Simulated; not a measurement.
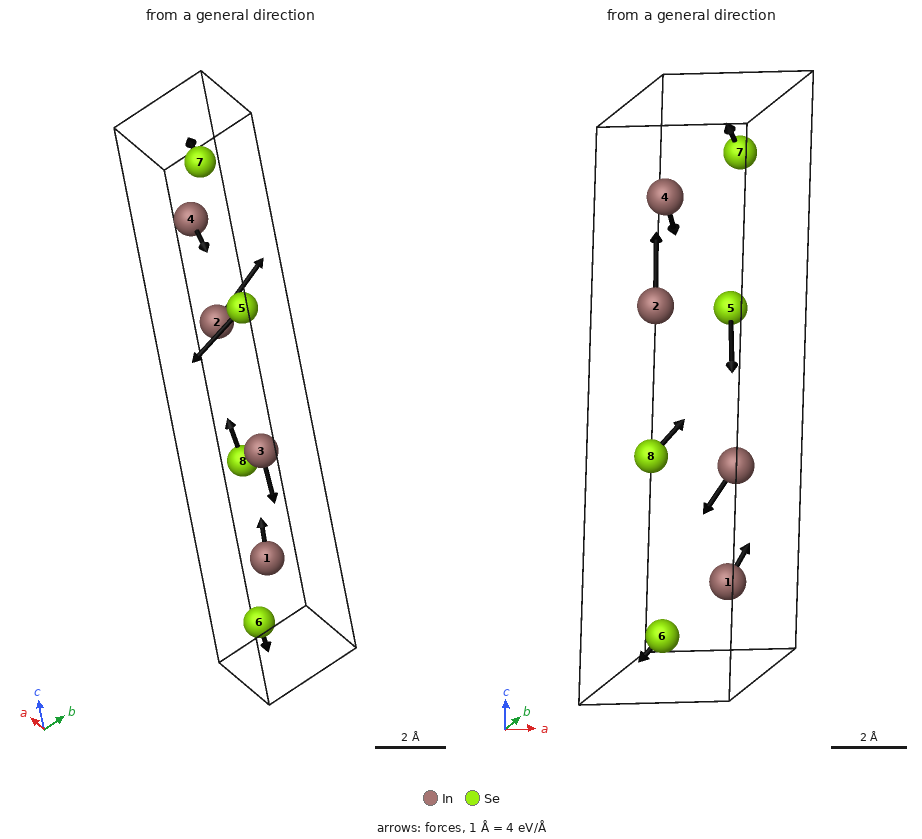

The crystal in a spheres-only representation, seen from two general directions. The parallelepiped is the cell (the run's own, in a reduced setting). The arrows are the computed forces on the atoms.

System: InSe. Method used: unnamed code, DFT PBEsol, scalar-relativistic, plane waves, PAW. It ran with 420 eV cutoff, k-points about 0.15 Å⁻¹ apart, Gaussian smearing of 0.15 eV, no spin polarisation.

> Are the forces small enough to call this converged?

No. The atoms still feel forces of up to about 7.3 eV/Å, far above a usual threshold of 0.01 to 0.03 eV/Å.

> How do the mean forces compare between the elements?

Mean magnitudes: about In 4.6 eV/Å, Se 4 eV/Å.

It derives from a structure as deposited in the Crystallography Open Database. The cell was then strained or its atoms displaced on purpose. It went into a calculation with the program.

The PBEsol single point behind this (8 atoms in its input) took 2.2 min of wall time on 2 threads of Intel Xeon 6975P-C (Granite Rapids), with a peak memory of 2.9 GiB. The host was shared with other jobs. The program was a development build.
